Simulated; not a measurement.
# Infrared spectrum of CdF₂ from first principles

CdF₂ in the cubic space group Fm3̄m, with a = 5.297 Å. Zone-centre modes computed with LDA by density-functional perturbation theory on 4 × 4 × 4 wavevectors (a plane-wave cutoff of 420 eV and 8 × 8 × 8 k-points). Each line is drawn with a width of 10 cm⁻¹, chosen for the plot; the lines are those of transverse modes, and the longitudinal ones of polar modes lie higher.

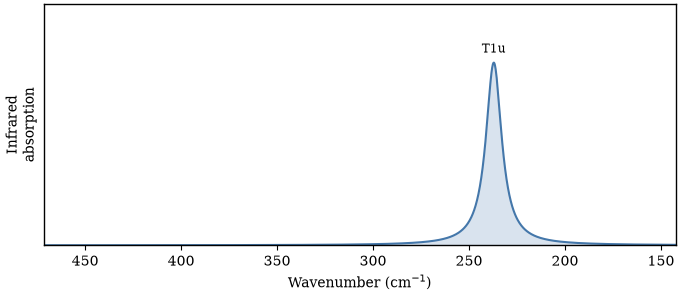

## Questions

1. At which wavenumber is the strongest infrared line?
2. How many lines does the infrared spectrum show, counting those above 3 % of the strongest?

## Answers

1. 237.1 cm⁻¹.
2. One, although there are 6 optical modes at the zone centre.

| frequency (cm⁻¹) | modes | symmetry | infrared (strongest = 100) |
| --- | --- | --- | --- |
| 237.1 | 3 | T1u | 100 |
| 318.9 | 3 | T2g | 0 |

Cost of the run (DFPT phonons, LDA, CdF2, 3 atoms, k-mesh 8×8×8, cutoff 420 eV, q-mesh 4×4×4): 1.8 min of wall time on 4 threads of Arm Neoverse V2, shared host.
